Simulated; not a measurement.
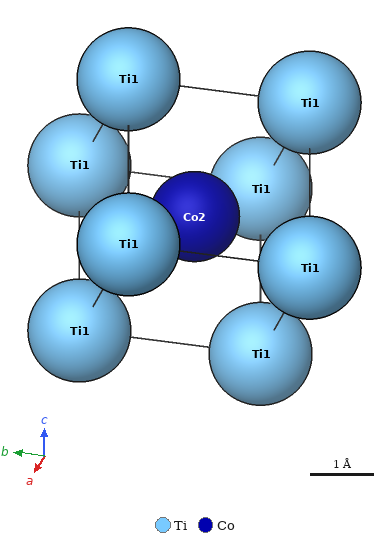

The input geometry (spheres-only view of the cell of the calculation, seen at an oblique angle; atoms are numbered from 1 in the order of the input).

Run report: TiCo, field-gradient calculation

TiCo (Pm-3m, 2 atoms in the cell), computed with DFT, PBE, plane waves, PAW, spin-polarised.

The structure derives from a Materials Project entry. Figures and captions count atoms from 1; the log counts them from 0 in places.

Log:
```
Engine: dft, aarch64-unknown-linux-gnu
Pseudopotentials: kind: paw
Pseudopotential: Ti, paw, valence charge 12, recommended cutoff 420 eV (normal), Ti.paw
Pseudopotential: Co, paw, valence charge 17, recommended cutoff 420 eV (normal), Co.paw
Functional definition: PBE
  parameter kappa = 0.804
  parameter beta = 0.06672455060314922
  exchange = pbe_x(kappa = kappa, mu = beta*pi^2/3)
  correlation = pbe_c(beta = beta)
Crystal: 2 atoms, lattice volume = 26.627 Å³
Basis set: ecut = 420 eV, 485 PW (Γ), exchange–correlation on 40×40×40 points (8 copies of the dense FFT grid, shifted against one another)
Bands: 20, of which v1, the nominal top of the filled ones, is band 15 counted from 1 (14 counted from 0)
Symmetry: 48 space group operations
Space group: Pm-3m (ITA 221), of the structure as read, at distance tolerance 3.0e-5 Å
Magnetic group: BNS 221.92 (UNI 1594), of the structure as read, at distance tolerance 3.0e-5 Å
k-points: 165 of 4096
Non-local potential: Ti, projectors of the file, l = 0: 3, l = 1: 2, l = 2: 3, l = 3: 1
Non-local potential: Co, projectors of the file, l = 0: 3, l = 1: 2, l = 2: 3, l = 3: 1
PAW form: soft (Blöchl's): semilocal exchange-correlation on the pseudo side does not see the compensation charge
PAW one-centre angular grid: Ti, 590 points (default); XC on 64 Gauss nodes
PAW one-centre angular grid: Co, 590 points (default); XC on 64 Gauss nodes
Initial density: superposition of atomic densities (chi_scale 0.1, normalization cell)
Starting moments: Σ|m| = 2 μB on 1 of 2 sites
Initial wavefunctions: pseudopotential atomic-orbital guess
Functional: x = pbe(κ = 0.804, μ = 0.2195149727645171), c = pbe(β = 0.06672455060314922)
SCF iter   1: F=—  HF=-7626.537720 eV  |F-HF|=—  |Δ(HF+E_count)|=         —  Δρ=1.06e-1 (↑1.06e-1 ↓4.94e-2)  dr2=1.68e0  dr2_m=1.09e0  M=0.949 μB ∫|m|=1.321 μB  β_m=0.30  ethr=3.10e-3  ⟨swp⟩=3.7  Hψ=24677  notcnv=0
Mixer restart at iter 1: flushing history
preconditioner: auto → none  [metal: Δε(μ)=0.003 eV  Ē_g=5.089 eV  σ=0.050 eV  W_gap=0.02  n_scr=6 (ndim 8)  ℏωp=25.9 eV  f_vac=0.000  D(μ)=0.83/eV (n_scr^D=6)  sad-step TF]
SCF iter   2: F=—  HF=-7625.959471 eV  |F-HF|=—  |Δ(HF+E_count)|=   5.78e-1  Δρ=5.77e-2 (↑4.94e-2 ↓5.77e-2)  dr2=7.34e-1  dr2_m=5.59e-1  M=0.941 μB ∫|m|=1.292 μB  β_m=0.48  ethr=3.10e-3  ⟨swp⟩=2.5  Hψ=12412  notcnv=0  defer=20
SCF iter   3: F=—  HF=-7626.801101 eV  |F-HF|=—  |Δ(HF+E_count)|=   8.42e-1  Δρ=6.00e-2 (↑6.00e-2 ↓3.04e-2)  dr2=1.72e0  dr2_m=1.04e-1  M=0.912 μB ∫|m|=1.355 μB  β_m=0.40  ethr=2.53e-3  ⟨swp⟩=3.1  Hψ=13157  notcnv=0  defer=20
SCF iter   4: F=—  HF=-7626.494662 eV  |F-HF|=—  |Δ(HF+E_count)|=   3.06e-1  Δρ=2.35e-2 (↑6.70e-3 ↓2.35e-2)  dr2=1.20e-1  dr2_m=4.57e-2  M=0.899 μB ∫|m|=1.239 μB  β_m=0.47  ethr=2.53e-3  ⟨swp⟩=2.1  Hψ=11091  notcnv=0  defer=1
SCF iter   5: F=—  HF=-7626.618059 eV  |F-HF|=—  |Δ(HF+E_count)|=   1.23e-1  Δρ=1.07e-2 (↑1.88e-3 ↓1.07e-2)  dr2=3.69e-2  dr2_m=5.02e-3  M=0.882 μB ∫|m|=1.187 μB  β_m=0.73  ethr=4.12e-4  ⟨swp⟩=2.5  Hψ=10785  notcnv=0
SCF iter   6: F=—  HF=-7626.630409 eV  |F-HF|=—  |Δ(HF+E_count)|=   1.23e-2  Δρ=4.08e-3 (↑4.08e-3 ↓2.72e-3)  dr2=8.44e-3  dr2_m=1.65e-4  M=0.876 μB ∫|m|=1.126 μB  β_m=0.78  ethr=1.27e-4  ⟨swp⟩=2.3  Hψ=11683  notcnv=0
SCF iter   7: F=—  HF=-7626.631322 eV  |F-HF|=—  |Δ(HF+E_count)|=   9.13e-4  Δρ=2.07e-3 (↑2.07e-3 ↓9.08e-4)  dr2=1.73e-3  dr2_m=9.07e-5  M=0.879 μB ∫|m|=1.124 μB  β_m=0.89  ethr=2.91e-5  ⟨swp⟩=1.7  Hψ=8555  notcnv=0
SCF iter   8: F=—  HF=-7626.631365 eV  |F-HF|=—  |Δ(HF+E_count)|=   4.30e-5  Δρ=5.06e-4 (↑5.06e-4 ↓1.14e-4)  dr2=8.31e-5  dr2_m=1.21e-5  M=0.879 μB ∫|m|=1.112 μB  β_m=0.95  ethr=5.96e-6  ⟨swp⟩=1.6  Hψ=7099  notcnv=0
SCF iter   9: F=—  HF=-7626.631372 eV  |F-HF|=—  |Δ(HF+E_count)|=   7.74e-6  Δρ=1.13e-4 (↑7.41e-5 ↓1.13e-4)  dr2=7.43e-6  dr2_m=1.73e-7  M=0.879 μB ∫|m|=1.108 μB  β_m=0.97  ethr=2.86e-7  ⟨swp⟩=1.7  Hψ=7484  notcnv=0
SCF iter  10: F=—  HF=-7626.631373 eV  |F-HF|=—  |Δ(HF+E_count)|=   6.03e-7  Δρ=6.12e-5 (↑5.18e-5 ↓6.12e-5)  dr2=2.22e-6  dr2_m=9.34e-9  M=0.879 μB ∫|m|=1.108 μB  β_m=0.75  ethr=2.56e-8  ⟨swp⟩=2.0  Hψ=8848  notcnv=0
SCF iter  11: F=—  HF=-7626.631373 eV  |F-HF|=—  |Δ(HF+E_count)|=   1.77e-7  Δρ=2.38e-5 (↑1.62e-5 ↓2.38e-5)  dr2=2.96e-7  dr2_m=4.42e-9  M=0.879 μB ∫|m|=1.108 μB  β_m=0.88  ethr=7.65e-9  ⟨swp⟩=2.0  Hψ=7551  notcnv=0
SCF iter  12: F=—  HF=-7626.631373 eV  |F-HF|=—  |Δ(HF+E_count)|=   9.57e-9  Δρ=1.22e-6 (↑1.22e-6 ↓1.01e-6)  dr2=9.66e-10  dr2_m=1.37e-10  M=0.879 μB ∫|m|=1.108 μB  β_m=0.79  ethr=1.02e-9  ⟨swp⟩=2.0  Hψ=7976  notcnv=0
SCF iter  13: F=-7626.631373 eV  HF=-7626.631373 eV  |F-HF|=1.41e-10  |Δ(HF+E_count)|=  1.66e-10  Δρ=7.63e-7 (↑2.97e-7 ↓7.63e-7)  dr2=1.91e-10  dr2_m=2.87e-11  M=0.879 μB ∫|m|=1.108 μB  ethr=3.33e-12  ⟨swp⟩=1.0  Hψ=19224  notcnv=0
SCF 1 converged in 13 iterations: F = -7626.631373 eV  dr2 = 1.91e-10
  greatest PAW one-centre occupation: 1.000 electrons in one spin orbital (limit 2), on the Co atom at site 1 (counted from 0), in its partial waves of l = 1
```

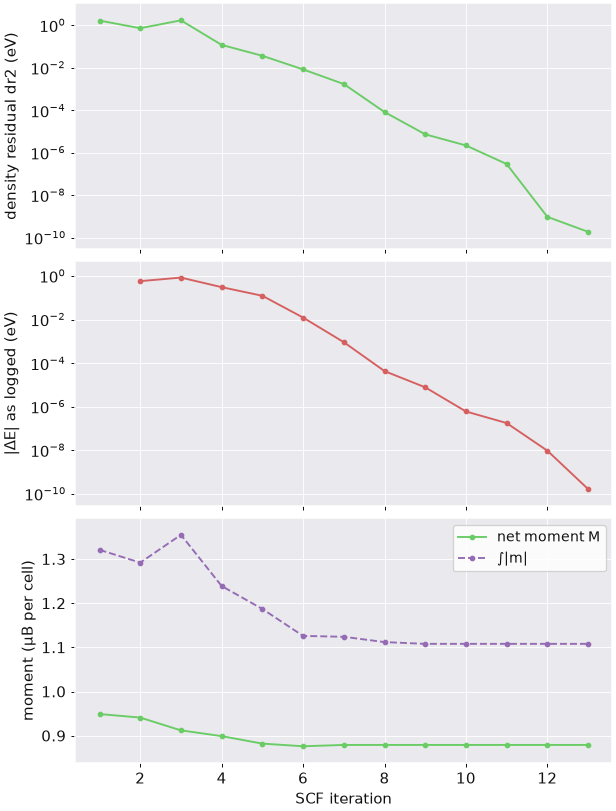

Convergence of the self-consistent field: density residual dr2, size of the energy change and magnetic moment against the SCF iteration. The residual comes down, with one marked jump up, by a factor of about 2.5, at step 3. The net moment stays at 0.9 μB per cell.

```
SCF converged after 13 iterations
Magnetization: 0.8795 μB (14.9397 up, 14.0603 down)
Absolute magnetization: 1.1123 μB (∫|ρ↑−ρ↓|, with the PAW one-centre terms)
Spin contamination: 0.0748 ħ² per cell (⟨S²⟩ above its minimum at these occupations)
Per-site moments (μB) at R_I (Å): [(-0.036381384841775624, 1.0667447900422087), (0.9873891032718599, 1.0667447900422087)]
Free energy (F): -7626.631373 eV
Harris-Foulkes:  -7626.631373 eV  (|F-HF|=1.41e-10)
Internal energy: -7626.619101 eV  (E = F + TS)
E sigma→0 (E₀):  -7626.625237 eV
Entropy (-TS):   -0.012272 eV (-6.136 meV/atom)
Fermi energy:    16.644910 eV
--- Per-component energies (eV) ---
  E_band       = -405.114061
  E_kinetic    = 729.150687
  E_local      = -3883.010286  (includes V_loc(G=0)·N_el)
  E_nonlocal   = 459.792737
  E_hartree    = 1638.882691
  E_xc         = -257.684038
  E_vxc        = -328.735078  (∫ρ·V_xc dr)
  E_paw        = -2562.701627  (= ΣΔE_a)
  E_vpaw       = -660.076650  (= ΣTr[D̂ρ^β])
  E_aug_tail   = 0.000175  (compensation charges beyond the density's cutoff)
  E_ewald      = -3751.049440
  E_smearing   = -0.012272  (= −TS)
  E_closure    = 0.000000  (closes the sum)
  Σ components = -7626.631373   (vs F -7626.631373, Δ=0.00e0)
--- Forces (eV/Å), atoms counted from 1 ---
  atom   1  Ti    -0.00000000     0.00000000    -0.00000000
  atom   2  Co     0.00000000    -0.00000000     0.00000000
  max |Σ_I F_I| component: 9.27e-29 eV/Å
--- Stress (GPa, compression-positive) ---
       -0.059579       0.000000       0.000000
       -0.000000      -0.059579       0.000000
        0.000000       0.000000      -0.059579
  P = ⅓ Tr σ = -0.0596 GPa (-0.596 kbar)
--- PAW observables at the nuclei: V_zz in 10²¹ V/m², potentials from the cell's mean, atoms counted from 1 ---
  atom   1  Ti V_zz =    +0.000000   η = 0.0000   by run symmetry: forbidden   C_q = +0.0000 MHz
            electrostatic potential = -2534.325392 V   contact ρ = 56791.567466 e/Å³   contact ρ_s (e/Å³): all electrons -0.239112, valence -0.260757
  atom   2  Co V_zz =    -0.000000   η = 0.0000   by run symmetry: forbidden   C_q = -0.0000 MHz
            electrostatic potential = -3390.635854 V   contact ρ = 114701.865470 e/Å³   contact ρ_s (e/Å³): all electrons +1.715294, valence +4.171492
--- Band table (eV; the first three rows and the last of 330) ---
  k-point 0 ↑: bands = ["-79.1121", "-42.3737", "-42.3737", "-42.3737", "-40.4414", "-16.5501", "-16.5501", "-16.5501", "8.9335", "12.4392", "12.4392", "14.7595", "14.7595", "14.7595", "17.1325", "17.1325", "19.3356", "19.3356", "19.3356", "25.5077"]
  k-point 1 ↑: bands = ["-79.1120", "-42.3750", "-42.3737", "-42.3737", "-40.4398", "-16.5618", "-16.5493", "-16.5493", "9.0111", "12.4695", "12.4735", "14.7535", "14.7535", "14.7718", "17.0992", "17.1464", "19.2281", "19.2281", "19.3203", "25.1190"]
  k-point 2 ↑: bands = ["-79.1119", "-42.3785", "-42.3734", "-42.3734", "-40.4351", "-16.5950", "-16.5469", "-16.5469", "9.2408", "12.5587", "12.5707", "14.7370", "14.7370", "14.8073", "17.0014", "17.1790", "18.9455", "18.9455", "19.2762", "24.1904"]
  k-point 164 ↓: bands = ["-77.9423", "-41.2536", "-41.2536", "-41.2536", "-40.3733", "-16.8017", "-16.8017", "-16.8017", "14.3310", "14.3310", "14.3310", "14.5371", "14.5371", "14.5371", "16.7312", "16.7312", "19.7914", "19.7914", "23.7785", "24.9957"]
--- Löwdin populations: 2 sites ---
  site symbol       q [e]    m [muB]
     0     Ti     11.8309    -0.0509
     1     Co     16.8081     0.9727
  spilling = 0.012448 (of n_electrons = 29.000000)
```

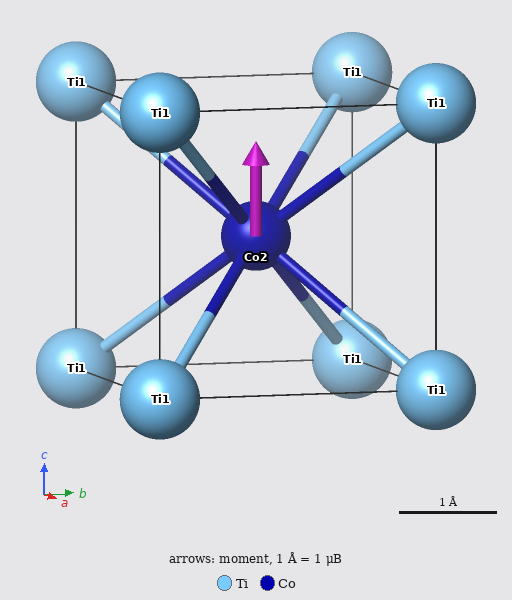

Magnetic moments of the sites as pink arrows (ball-and-stick view of the cell of the calculation, seen slightly off an axis; atoms are numbered from 1 in the order of the input); small moments hardly show. The run is collinear, so the axis drawn is arbitrary. Site moments: Co2 (0.99 μB). They are counted near the atoms and needn't add up to the moment of the cell.

This output came from the following input.

The input:
```yaml
crystal:
  lattice:
    - [2.98611099, 0.0, 0.0]
    - [0.0, 2.98611099, 0.0]
    - [0.0, 0.0, 2.98611099]
  atoms:
    - { symbol: Ti, position: [0.0, 0.0, 0.0] }
    - { symbol: Co, position: [0.5, 0.5, 0.5], spin: 2.0 }
magnetization:
  spin_polarized: true
kpoints:
  mp_grid: { grid: [16, 16, 16] }
scf:
  occupations: { method: fermi_dirac, width: 0.05 }
hamiltonian:
  xc: pbe
  pseudopotentials: { kind: paw }
output:
  forces: true
  stress: true
  populations: true
  efg:
    quadrupole_moments_barn: { Ti: 0.247, Co: 0.42 }
    contact_densities: true
```

Launched with:
```bash
dft run input.yaml --threads 1 --pin off --max-ram 3072MiB --backend cpu --events-out ev --progress --plain --runs-dir out
```

Key numbers:

| quantity | value |
| --- | --- |
| outcome | converged |
| space group (tolerance 0.01 Å) | Pm-3m (221) |
| electrons treated | 29 |
| free energy | −7626.6314 eV |
| Fermi energy | 16.645 eV |
| net moment of the cell | 0.88 μB |
| integrated absolute moment | 1.11 μB |
| pressure | −0.06 GPa |
| field gradient V_zz (10²¹ V/m²) | zero at all sites |
| largest force (length of the vector) | under 0.001 eV/Å |
| hardware | 1 thread of Arm Neoverse V1, 112 GiB of memory available, shared host |
| wall time | 20 s |
| peak memory | 0.48 GiB |

Notes:

Settings chosen away from the usual ones: kpoints.mp_grid.grid = [16, 16, 16].
